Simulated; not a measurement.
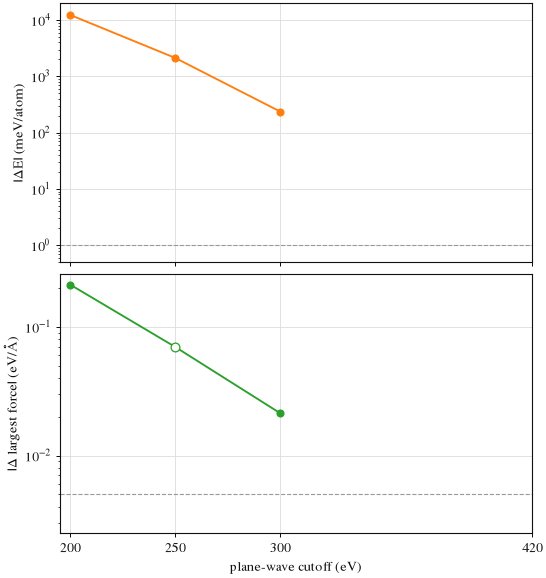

Convergence test: the plane-wave cutoff (density cutoff scaled with it) is varied and all else is held.
ZnCu$_{2}$ (P1, 3 atoms in the cell); the program, DFT PBEsol, scalar-relativistic, plane waves, PAW; 12×12×6 k-mesh, Gaussian smearing of 0.1 eV.
ΔE is the free energy less its value at the largest setting, 420 eV.
Dashed lines or grey bands mark the tolerance: 1 meV/atom and 0.005 eV/Å.
On logarithmic panels, open markers lie below the reference value and filled ones above.
The atoms sit off their equilibrium sites.

What is enough for the free energy to 1 meV/atom?

Answer. The free energy at the last setting but one, 300 eV, is still more than 1 meV/atom from the largest setting's value, so the scan doesn't show it converged. It is off by 12000 meV/atom at 200 eV, 2100 meV/atom at 250 eV and 240 meV/atom at 300 eV (always above it). The smaller bases give higher energies, which fall towards the limit as the basis grows.

How does the largest force behave (tolerance 0.005 eV/Å)?

Answer. The largest force at the last setting but one, 300 eV, is still more than 0.005 eV/Å from the largest setting's value, so the scan doesn't show it converged. It is off by 0.21 eV/Å at 200 eV, 0.07 eV/Å at 250 eV and 0.021 eV/Å at 300 eV (on both sides of it).

Run times: 4 timed runs behind this (PBEsol single point; inputs of 3 atoms) took 12 to 24 s of wall time each, on 2 threads (processor not recorded). The program was a development build.
